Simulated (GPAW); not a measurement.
Computed S K edges (GPAW, PBE, full core hole (charged cell), supercells with 7.1 to 7.2 Å between holes, Gaussian full width 0.9 eV up to 4 eV, rising linearly to 3.5 eV at 25 eV) of these absorbers are given in random order:
A. CdS (Hawleyite, F-43m): 4 Cd at 2.53 Å (tetrahedral, site symmetry -43m)
B. CdS (Greenockite, P6_3mc): 1 Cd at 2.53 Å and 3 Cd at 2.54 Å (tetrahedral, site symmetry 3m)

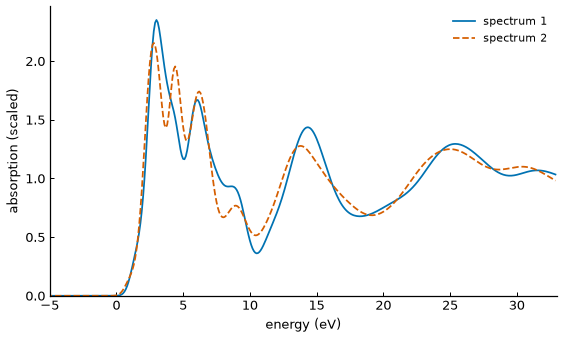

Energy from 2465.4 eV of photon energy (total-energy differences plus the lowest empty eigenvalue of the charged cell, less 16.9 eV, the free-atom term for the hole's spin); mean of 1 over the first 20 eV. Such values are good to a few eV.

The database entry behind the starting cell differs from later determinations by our own check (about 0.35 % long), so it need not match the best structure at ambient conditions.

Question: Which spectrum belongs to which crystal?

Spectrum 1 is A (rising edge 2467.2 eV, maxima 3.0 eV (2.35) and 6.1 eV (1.67) above its zero). Spectrum 2 is B (rising edge 2467.1 eV, maxima 2.8 eV (2.16) and 4.4 eV (1.95) above its zero). After the best relative shift (up to 4 eV allowed) the shapes differ by 14 % r.m.s. (of the curve's own r.m.s. level). Between 0 and 20 eV on the axis shown, they part most near 3.6 eV, where CdS (Hawleyite, F-43m) is higher by 0.5. The rising edges coincide within 0.3 eV. The computed edges of the forms differ. How much of a difference is left by the finite cells wasn't tested for these crystals.

 Lifetime broadening is put in by hand, and intensities beyond about 20 eV depend on it. Meshes are coarse enough for small ripples in CdS (Hawleyite, F-43m) and CdS (Greenockite, P6_3mc). The structures are entries of the Crystallography Open Database, used as given.

Measured cost of this study's runs, whether or not they are used above (GPAW, PBE, CdS, cutoff 430 eV), on shared hosts:

| run | atoms | k-mesh | spectrum's k-mesh | empty bands | core hole | hardware | wall time |
| --- | --- | --- | --- | --- | --- | --- | --- |
| SCF | 4 | 7×7×4 | – | – | – | 4 MPI ranks of Intel Xeon Platinum 8488C (Sapphire Rapids) | 12 s |
| SCF | 12 | 3×3×3 | – | – | – | 4 MPI ranks of Intel Xeon Platinum 8488C (Sapphire Rapids) | 31 s |
| core-level spectrum | 12 | 3×3×3 | 4×4×4 | 182 | FCH | 4 MPI ranks of Intel Xeon Platinum 8488C (Sapphire Rapids) | 4.1 min |
| SCF | 2 | 7×7×7 | – | – | – | 4 MPI ranks of Arm Neoverse V1 | 4.3 s |
| SCF | 12 | 3×2×3 | – | – | – | 4 MPI ranks of Arm Neoverse V1 | 26 s |
| core-level spectrum | 12 | 3×2×3 | 3×3×3 | 179 | FCH | 4 MPI ranks of Arm Neoverse V1 | 3.2 min |

[Hosts, paths, dates, database ids (printed as entryN), source tags and the programs' standing remarks are cut or masked in the printed files.]
